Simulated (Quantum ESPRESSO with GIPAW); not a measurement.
# Reading a static ²⁹Si powder pattern: LiSiNO

LiSiNO (space group Pca2₁, No. 29). The magnetic shielding tensors come from a GIPAW calculation (PBEsol, Quantum ESPRESSO), after the atoms had been relaxed in the given cell. A straight line, fitted to 5 measured shifts of other solids with a scatter of 4.5 ppm, turns shielding into shift; the zero is tetramethylsilane. The plot shows what the Si site would give in a powder that doesn't spin, from the shielding tensor alone; couplings to other nuclei are left out, and 1.2 ppm of broadening is added. The tensor is scaled by the slope of the line, as the shift is.

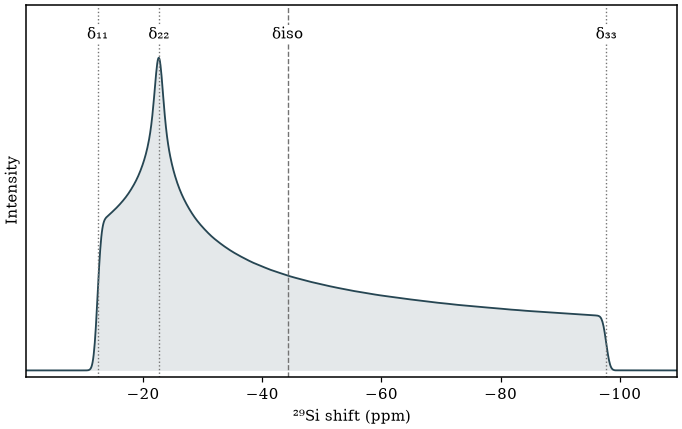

Each Si atom has one O and three N at 1.61 to 1.76 Å. The pattern's two ends give δ₁₁ = −12.4 ppm and δ₃₃ = −97.7 ppm, its peak δ₂₂ = −22.7 ppm. The span is 85.3 ppm; the mean of the three, −44.2 ppm, is where the line stands under fast magic-angle spinning.

Run time: 2.1 min on 8 MPI ranks of Arm Neoverse V2, shared host (Quantum ESPRESSO's gipaw.x, NMR shieldings, PBEsol, LiSiNO, 16 atoms, k-mesh 3×2×3, cutoff 55 Ry). The earlier runs whose files it reads are not counted.

[This study's Quantum ESPRESSO runs used a patched development version (8.0dev).]
